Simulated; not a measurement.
**How many bands does the GW gap of In2S3 (Imm2) need?**

How do accuracy and time trade against each other in G0W0 on In2S3 (Imm2)?

Program: an electronic-structure code. Level of theory: G0W0 on LDA, plane waves, PAW; PAW set soft_1. Results are calculated unless marked as measured.

**1. The starting structure**

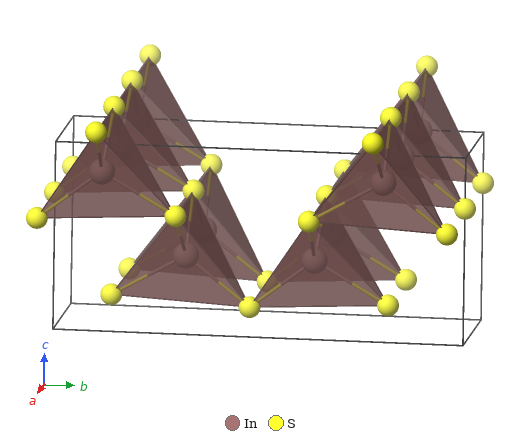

Start, viewed slightly off an axis; indium brown, sulfur yellow. 2×1×1 cells are drawn. This picture shows the conventional cell, with its axes. Some periodic images of atoms are drawn too.

The cell and positions are those that the Materials Project relaxed with its own functionals (PBE, PBE+U or r2SCAN), kept fixed.

**2. 174 empty bands, screening to 69 eV**

Now the one-shot GW correction: screening in the RPA, then the self-energy of the levels asked for. This step takes PAW set soft_1 files.

File input.yaml:

```yaml
crystal:
  lattice:
    - [-1.984383, 6.04316297, 2.79250246]
    - [1.984383, -6.04316297, 2.79250246]
    - [1.984383, 6.04316297, -2.79250246]
  atoms:
    - { symbol: In, position: [0.8347406, 0.99162093, 0.84311967] }
    - { symbol: In, position: [0.14850126, 0.99162093, 0.15688033] }
    - { symbol: S, position: [0.10597994, 0.76854349, 0.33743646] }
    - { symbol: S, position: [0.43110704, 0.76854349, 0.66256354] }
    - { symbol: S, position: [0.72967216, 0.72967216, 0.0] }
kpoints:
  mp_grid: { grid: [6, 6, 6] }
hamiltonian:
  xc: lda
  pseudopotentials: { kind: paw, paw: { folder: soft_1 }, xc_functional: pbe }
scf:
  occupations: { method: fixed }
gw:
  n_empty_bands: 174
  ecut_chi: 69
  qp_bands: [v2, c2]
  qp_kpoints: band_edges
  screening: { model: contour_deformation }
```

Run with:

```
dft run input.yaml --threads 2 --pin off --max-ram 73728MiB --backend cuda --events-out ev --progress --plain --runs-dir out --devices 1 --max-vram 13GiB
```

Numbers of over 12 decimals in the logs are rounded to 6 here.

Output:

```text
GPUs: using 1 of 1 available (devices: 1).
Engine: dft, x86_64-unknown-linux-gnu
Pseudopotentials: kind: paw
Pseudopotential: In, paw, valence charge 13, recommended cutoff 420 eV (normal), soft_1/In.paw
Pseudopotential: S, paw, valence charge 6, recommended cutoff 420 eV (normal), soft_1/S.paw
Functional definition: SPW92
  exchange = slater_x
  correlation = pw_c
device memory: the entry about to start is reckoned to put 2.8 GiB on a device that reports 46.3 GiB free (of which the cap on the GPU budget leaves the run 13.0 GiB)
GPU FFT provider: cuFFT
GPU libraries: cuBLAS 13.8.2, cuFFT 12.4.0, cuSOLVER 12.3.4
Crystal: 5 atoms, lattice volume = 133.950 Å³
Basis set: ecut = 420 eV, 2627 PW (Γ)
Bands: 27, of which v1, the nominal top of the filled ones, is band 22 counted from 1 (21 counted from 0)
Symmetry: 4 space group operations
Space group: Imm2 (ITA 44), of the structure as read, at distance tolerance 5.1e-5 Å
k-points: 46 of 216 (time reversal used)
Non-local potential: In, projectors of the file, l = 0: 2, l = 1: 2, l = 2: 2, l = 3: 1
Non-local potential: S, projectors of the file, l = 0: 2, l = 1: 2, l = 2: 1
PAW form: soft (Blöchl's): semilocal exchange-correlation on the pseudo side does not see the compensation charge
PAW frozen core: In, regenerated for the run's functional, and the local potential with it (the file was generated under x = pbe(κ = 0.804, μ = 0.219515), c = pbe(β = 0.066725))
PAW frozen core: S, regenerated for the run's functional, and the local potential with it (the file was generated under x = pbe(κ = 0.804, μ = 0.219515), c = pbe(β = 0.066725))
PAW one-centre angular grid: In, 590 points (default); XC on 64 Gauss nodes
PAW one-centre angular grid: S, 110 points (default); XC on 64 Gauss nodes
Initial density: superposition of atomic densities (chi_scale 0.1, normalization cell, long waves kept (reshape's long-wave potential 0.05 eV rms))
Initial wavefunctions: pseudopotential atomic-orbital guess
GPU buffer pool allocated for 110592 grid points (all kernels)
GPU transforms: local potential and band sums: pruned to the plane-wave sphere, on 48×48×48
Functional: x = slater, c = lda
SCF iter   1: F=—  HF=-13525.879566 eV  |F-HF|=—  |Δ(HF+E_count)|=         —  Δρ=2.79e-2  dr2=1.13e0  ethr=3.10e-3  ⟨swp⟩=5.9  Hψ=5549  notcnv=0  defer=123
preconditioner: auto → Resta (q_TF=auto, 2.266 Å⁻¹)  ε∞=3.6  [insulator: Δε(μ)=1.061 eV  Ē_g=13.126 eV  n_scr=34 (ndim 8)  ℏωp=21.3 eV  f_vac=0.000  ε∞_Penn≈3.6]
SCF iter   2: F=—  HF=-13525.581272 eV  |F-HF|=—  |Δ(HF+E_count)|=   2.98e-1  Δρ=1.46e-2  dr2=2.93e-1  ethr=2.57e-3  ⟨swp⟩=2.0  Hψ=1692  notcnv=0  defer=133
SCF iter   3: F=—  HF=-13525.491643 eV  |F-HF|=—  |Δ(HF+E_count)|=   8.96e-2  Δρ=2.69e-3  dr2=1.90e-2  ethr=6.65e-4  ⟨swp⟩=2.4  Hψ=1723  notcnv=0  defer=138
SCF iter   4: F=—  HF=-13525.488243 eV  |F-HF|=—  |Δ(HF+E_count)|=   3.40e-3  Δρ=9.51e-4  dr2=1.83e-3  ethr=4.31e-5  ⟨swp⟩=2.5  Hψ=1775  notcnv=0  defer=138
SCF iter   5: F=—  HF=-13525.488436 eV  |F-HF|=—  |Δ(HF+E_count)|=   1.93e-4  Δρ=3.84e-4  dr2=2.81e-4  ethr=4.17e-6  ⟨swp⟩=2.9  Hψ=2642  notcnv=0  defer=138
SCF iter   6: F=—  HF=-13525.488423 eV  |F-HF|=—  |Δ(HF+E_count)|=   1.29e-5  Δρ=1.02e-4  dr2=2.22e-5  ethr=6.39e-7  ⟨swp⟩=2.6  Hψ=1962  notcnv=0  defer=137
SCF iter   7: F=—  HF=-13525.488430 eV  |F-HF|=—  |Δ(HF+E_count)|=   6.59e-6  Δρ=2.69e-5  dr2=1.33e-6  ethr=5.04e-8  ⟨swp⟩=2.0  Hψ=1606  notcnv=0  defer=79
SCF iter   8: F=—  HF=-13525.488430 eV  |F-HF|=—  |Δ(HF+E_count)|=   3.90e-8  Δρ=9.77e-6  dr2=2.06e-7  ethr=3.03e-9  ⟨swp⟩=2.0  Hψ=2208  notcnv=0  defer=79
SCF iter   9: F=-13525.488430 eV  HF=-13525.488430 eV  |F-HF|=5.85e-9  |Δ(HF+E_count)|=   1.21e-8  Δρ=2.73e-6  dr2=1.51e-8  ethr=2.27e-10  ⟨swp⟩=11.4  Hψ=5915  notcnv=0
SCF 1 converged in 9 iterations: F = -13525.488430 eV  dr2 = 1.51e-8
  greatest PAW one-centre occupation: 0.984 electrons in one spin orbital (limit 2), on the In atom at site 0 (counted from 0), in its partial waves of l = 2
device memory: the entry about to start is reckoned to put 3.1 GiB (of the 3.4 GiB reckoned in all, the device holds 0.3 GiB already) on a device that reports 46.0 GiB free (of which the cap on the GPU budget leaves the run 12.8 GiB)
NSCF: frozen V_eff on 46 k-points, pencils in batches of 32, up to order 108
the band table was solved once the SCF had ended and its energy, with any forces and stress, was formed, with the checks that follow a solve (5881 applications of the Hamiltonian). They found nothing against the state; the energy, forces and stress were not computed again (output.eigenvalues in the input reference)
device memory: the entry about to start is reckoned to put 3.3 GiB on a device that reports 46.2 GiB free (of which the cap on the GPU budget leaves the run 13.0 GiB)
NSCF: frozen V_eff on 46 k-points
G₀W₀ screening: q 1/46
[... further progress lines ...]
device memory: the entry about to start is reckoned to put 0.7 GiB on a device that reports 48.3 GiB free (of which the cap on the GPU budget leaves the run 13.0 GiB)
NSCF: frozen V_eff on 1 k-points
device memory: the entry about to start is reckoned to put 0.7 GiB on a device that reports 48.2 GiB free (of which the cap on the GPU budget leaves the run 13.0 GiB)
NSCF: frozen V_eff on 1 k-points
device memory: the entry about to start is reckoned to put 0.7 GiB on a device that reports 47.8 GiB free (of which the cap on the GPU budget leaves the run 13.0 GiB)
NSCF: frozen V_eff on 1 k-points
device memory: the entry about to start is reckoned to put 0.7 GiB on a device that reports 47.8 GiB free (of which the cap on the GPU budget leaves the run 13.0 GiB)
NSCF: frozen V_eff on 1 k-points
SCF converged after 9 iterations
Free energy (F): -13525.488430 eV
Harris-Foulkes:  -13525.488430 eV  (|F-HF|=5.85e-9)
Internal energy: -13525.488430 eV  (E = F + TS)
E sigma→0 (E₀):  -13525.488430 eV
Fermi energy:    5.032528 eV
--- Per-component energies (eV) ---
  E_band       = -189.112938
  E_kinetic    = 754.030606
  E_local      = -3281.633282  (includes V_loc(G=0)·N_el)
  E_nonlocal   = 768.661011
  E_hartree    = 1293.494348
  E_xc         = -544.881052
  E_vxc        = -425.309349  (∫ρ·V_xc dr)
  E_paw        = -9872.059323  (= ΣΔE_a)
  E_vpaw       = -591.851176  (= ΣTr[D̂ρ^β])
  E_aug_tail   = 0.000160  (compensation charges beyond the density's cutoff)
  E_ewald      = -2644.129559
  E_core_change = 1.028662  (= ΣΔE_core)
  E_smearing   = -0.000000  (= −TS)
  E_closure    = 0.000000  (closes the sum)
  Σ components = -13525.488430   (vs F -13525.488430, Δ=0.00e0)
--- Band table (eV; the first three rows and the last of 46) ---
  k-point 0: bands = [... 18 lower, 3.1898, 4.1635, 4.2479, 4.9626, 5.6522, 7.7774, 9.1356, 9.4173, ... 1 higher]
  k-point 1: bands = [... 18 lower, 2.6532, 3.9468, 3.9745, 4.3975, 6.6116, 8.4933, 9.1467, 9.3769, ... 1 higher]
  k-point 2: bands = [... 18 lower, 2.6734, 3.2910, 3.4634, 3.8965, 7.5080, 8.1423, 8.2283, 8.9396, ... 1 higher]
  k-point 45: bands = [... 18 lower, 3.2243, 3.2311, 3.4051, 5.0325, 6.9458, 7.2828, 7.3438, 9.4701, ... 1 higher]
--- G₀W₀: contour deformation, 7 samples at zero and on the imaginary axis and 2 off it, 216 q-points, 174 empty bands' worth ---
  eigenvalues of the whole cell's RPA ε∞ on this k-mesh (on a slab, of 1 + 4πα/V) = 5.8923, 6.1830, 7.2002; static W/v taken at q = 0 is 0.152035
  gw.qp_kpoints: band_edges: 28 of 46 stored k-points solved, in 1 pass; an edge of the gap read off the rows below is read off those points alone
    valence top: of the k-points left out ik 28 came nearest to being solved in a further pass, in band 22 (counted from 1, as in the quasiparticle table): it holds the edge there only if its correction is more favourable than any solved in that band by at least 0.498 eV; those differ by 0.064 eV
    conduction bottom: of the k-points left out ik 1 came nearest to being solved in a further pass, in band 23 (counted from 1, as in the quasiparticle table): it holds the edge there only if its correction is more favourable than any solved in that band by at least 0.782 eV; those differ by 0.381 eV
  `?` marks the rows in doubt; gw_qp.tsv's column doubts and the gw_qp event give each row's grounds
    ik  band        ε_KS         Σx   Σc(E_QP)       V_xc       Z   E_QP_lin       E_QP  E_QP is
     0    21      4.2479   -18.5257     2.1028   -16.1662  0.7358     3.9891     3.9912  root
     0    22      4.9626   -18.3693     2.5861   -15.4170  0.7228     4.5909     4.5965  root
     0    23      5.6522   -10.0135    -3.0082   -13.7842  0.7762     6.3997     6.4147  root
     0    24      7.7774    -8.4559    -3.9848   -13.3159  0.7715     8.6477     8.6527  root
     3    21      3.2193   -17.5630     2.7077   -14.4744  0.7181     2.8318     2.8384  root
     3    22      3.6101   -17.1991     2.8535   -13.9260  0.7028     3.1799     3.1906  root
     3    23      7.5372    -6.4428    -3.6161   -10.6443  0.7887     8.1435     8.1225  root ?
     3    24      7.5493    -9.4727    -3.7991   -14.2294  0.7674     8.5042     8.5067  root
     4    21      3.9940   -18.5680     2.2872   -15.9932  0.7347     3.7036     3.7064  root
     4    22      4.5715   -17.9883     2.5548   -15.0646  0.7212     4.1965     4.2026  root
     4    23      6.6706   -10.6539    -3.2683   -14.7617  0.7647     7.5001     7.5100  root
     4    24      8.3104   -10.1568    -4.2017   -15.3891  0.7486     9.3499     9.3409  root
     8    21      3.9522   -18.3259     2.2988   -15.7316  0.7314     3.6536     3.6567  root
     8    22      4.5616   -17.9172     2.6179   -14.9164  0.7192     4.1718     4.1787  root
     8    23      6.8853   -10.8146    -3.3744   -15.0580  0.7613     7.7468     7.7544  root
     8    24      8.1615    -9.9937    -4.1142   -15.1173  0.7523     9.1774     9.1709  root
     9    21      4.0777   -18.5142     2.1885   -16.0564  0.7359     3.8059     3.8083  root
     9    22      4.9094   -18.2743     2.6359   -15.2611  0.7212     4.5260     4.5320  root
     9    23      6.2387   -10.8883    -2.9915   -14.6504  0.7671     6.9959     7.0093  root
     9    24      7.6662    -8.9110    -3.9504   -13.7639  0.7689     8.5651     8.5687  root
    10    21      3.7333   -18.2627     2.4488   -15.4908  0.7296     3.4063     3.4102  root
    10    22      4.3150   -18.0300     2.6347   -15.0126  0.7190     3.9256     3.9322  root
    10    23      6.9768    -9.7242    -3.6055   -14.2453  0.7697     7.8860     7.8924  root
    10    24      7.8119    -8.9092    -3.8841   -13.7099  0.7684     8.7253     8.7284  root
    13    21      3.7804   -18.1292     2.3702   -15.4518  0.7275     3.4697     3.4733  root
[...]
42    24      7.4609    -7.9582    -3.8130   -12.5702  0.7774     8.2503     8.2598  root
    43    21      3.4427   -17.7558     2.4422   -14.9853  0.7235     3.1100     3.1144  root
    43    22      4.6211   -17.9884     2.7163   -14.8709  0.7173     4.2120     4.2198  root
    43    23      7.3018   -10.6855    -3.6692   -15.2887  0.7569     8.2337     8.2358  root
    43    24      7.6219    -8.7065    -3.7649   -13.3420  0.7713     8.4864     8.4924  root
    45    21      3.4051   -18.6442     2.1926   -16.2087  0.7402     3.1602     3.1621  root
    45    22      5.0325   -18.4810     2.6481   -15.4578  0.7222     4.6515     4.6574  root
    45    23      6.9458   -10.6003    -3.6031   -15.1227  0.7614     7.8607     7.8650  root
    45    24      7.2828    -7.0582    -3.7459   -11.4543  0.7856     7.9764     7.9330  root ?
```

Wall time 2 min (1 × NVIDIA H100 80GB HBM3 (shared by 6 runs) with 2 threads of AMD EPYC 7R13 (Zen 3), shared host); peak memory 1.8 GiB; 2.8 min of CPU time.

In the SCF lines HF is the Harris–Foulkes energy and dr2 the Hartree energy of the density residual, in eV; the loop may stop once dr2 is under the threshold and the program's other checks hold. Hψ counts applications of the Hamiltonian.

Numbers from this step:

* bands summed: 196
* RPA ε∞ on this mesh (eigenvalues): 5.892, 6.183, 7.200
* plane waves in the screening matrix: 173
* q-points in the mesh: 216
* G0W0 gap on the mesh: 1.757 eV
* k of the valence top: -0.5, -0.5, -0.5
* k of the conduction bottom: 0, 0, 0
* starting gap on the mesh: 0.6197 eV
* Z at the valence top: 0.7222
* Z at the conduction bottom: 0.7762
* least direct G0W0 gap on the computed points: 1.818 eV

The gap on the mesh goes from 0.62 eV to 1.76 eV, a correction of +1.14 eV. Between the two edge states, bare exchange in place of the xc potential would open the gap by 6.79 eV, and correlation takes back 5.66 eV.

**3. 493 empty bands, screening to 138 eV**

Bands and screening cutoff are moved together, since each hides the error of the other.

Edit input.yaml of step 2 so:

```diff
@@ -19,4 +19,4 @@
 gw:
-  n_empty_bands: 174
-  ecut_chi: 69
+  n_empty_bands: 493
+  ecut_chi: 138
   qp_bands: [v2, c2]
```

Output:

```text
GPUs: using 1 of 1 available (devices: 1).
[...]
GPU FFT provider: cuFFT
GPU libraries: cuBLAS 13.8.2, cuFFT 12.4.0, cuSOLVER 12.3.4
Crystal: 5 atoms, lattice volume = 133.950 Å³
Basis set: ecut = 420 eV, 2627 PW (Γ)
Bands: 27, of which v1, the nominal top of the filled ones, is band 22 counted from 1 (21 counted from 0)
Symmetry: 4 space group operations
[...]
k-points: 46 of 216 (time reversal used)
[...]
GPU buffer pool allocated for 110592 grid points (all kernels)
[...]
SCF iter   1: F=—  HF=-13525.879566 eV  |F-HF|=—  |Δ(HF+E_count)|=         —  Δρ=2.79e-2  dr2=1.13e0  ethr=3.10e-3  ⟨swp⟩=5.9  Hψ=5549  notcnv=0  defer=123
[...]
SCF iter   9: F=-13525.488430 eV  HF=-13525.488430 eV  |F-HF|=5.85e-9  |Δ(HF+E_count)|=   1.21e-8  Δρ=2.73e-6  dr2=1.51e-8  ethr=2.27e-10  ⟨swp⟩=11.4  Hψ=5915  notcnv=0
SCF 1 converged in 9 iterations: F = -13525.488430 eV  dr2 = 1.51e-8
[...]
NSCF: frozen V_eff on 46 k-points, pencils in batches of 32, up to order 108
[...]
NSCF: frozen V_eff on 46 k-points
G₀W₀ screening: q 1/46
[... further progress lines ...]
[...]
SCF converged after 9 iterations
Free energy (F): -13525.488430 eV
[...]
Internal energy: -13525.488430 eV  (E = F + TS)
E sigma→0 (E₀):  -13525.488430 eV
Fermi energy:    5.032528 eV
[...]
--- Band table (eV; the first three rows and the last of 46) ---
  k-point 0: bands = [... 18 lower, 3.1898, 4.1635, 4.2479, 4.9626, 5.6522, 7.7774, 9.1356, 9.4173, ... 1 higher]
[...]
3    23      7.5372    -6.4428    -3.7723   -10.6443  0.7873     7.9733     7.9663  root
     3    24      7.5493    -9.4727    -4.1368   -14.2294  0.7644     8.1968     8.1691  root
[...]
8    24      8.1615    -9.9937    -4.4815   -15.1173  0.7490     8.8416     8.8037  root ?
[...]
9    22      4.9094   -18.2743     2.3552   -15.2611  0.7168     4.2046     4.2514  root ?
[...]
14    22      4.8351   -18.1690     2.4471   -15.0584  0.7144     4.1196     4.1717  root ?
[...]
18    22      4.5514   -17.8892     2.4465   -14.7838  0.7127     3.8430     3.8925  root ?
[...]
19    22      4.8149   -18.1616     2.4775   -15.0190  0.7136     4.0960     4.1498  root ?
[...]
22    22      4.8130   -18.1249     2.4520   -15.0096  0.7140     4.0976     4.1497  root ?
[...]
25    22      4.8140   -18.1582     2.4780   -15.0151  0.7136     4.0951     4.1489  root ?
[...]
26    22      4.5552   -17.9063     2.4619   -14.7839  0.7124     3.8439     3.8947  root ?
[...]
41    22      4.5695   -17.8751     2.4767   -14.7355  0.7120     3.8534     3.9065  root ?
[...]
42    22      5.0143   -18.4506     2.3464   -15.4446  0.7178     4.3070     4.3548  root ?
[...]
43    22      4.6211   -17.9884     2.4546   -14.8709  0.7131     3.9055     3.9581  root ?
[...]
43    24      7.6219    -8.7065    -4.0638   -13.3420  0.7687     8.2120     8.1935  root
    45    21      3.4051   -18.6442     1.8715   -16.2087  0.7359     2.8236     2.8411  root
    45    22      5.0325   -18.4810     2.3620   -15.4578  0.7176     4.3223     4.3713  root ?
    45    23      6.9458   -10.6003    -3.9563   -15.1227  0.7578     7.5292     7.5119  root
    45    24      7.2828    -7.0582    -3.9145   -11.4543  0.7840     7.7742     7.7644  root
```

The job ended after 7.5 min (1 × NVIDIA H100 80GB HBM3 (shared by 6 runs) with 2 threads; peak memory 4.2 GiB; 12 min of CPU time).

Numbers from this step:

| Item | Value |
| --- | --- |
| bands summed | 515 |
| RPA ε∞ on this mesh (eigenvalues) | 5.859, 6.136, 7.149 |
| plane waves in the screening matrix | 513 |
| q-points in the mesh | 216 |
| G0W0 gap on the mesh | 1.737 eV |
| k of the valence top | -0.5, -0.5, -0.5 |
| k of the conduction bottom | 0, 0, 0 |
| starting gap on the mesh | 0.6197 eV |
| Z at the valence top | 0.7176 |
| Z at the conduction bottom | 0.7727 |
| least direct G0W0 gap on the computed points | 1.800 eV |

Against the run with 6×6×6 mesh, 174 empty bands, screening to 69 eV, PAW set soft_1 files, the gap moves by −0.02 eV.

[end of part 1 of 2]

[Paths, hosts, dates, memory and timing lines, banners, echoed tables and standing remarks are left out of the program output.]

[Logs are printed without paths, hosts, clocks, repeated set-up lines and the standing remarks that a program may print on its own settings, such as how far it seeks lower states.]

[Runs of the session that timed out or met a known fault of the program may be left out.]

[Cells called generated may have been cut or substituted from an entry of the Crystallography Open Database or the Materials Project.]

[Hosts, paths, dates, database ids (printed as entryN), source tags and the programs' standing remarks are cut or masked in the printed files.]
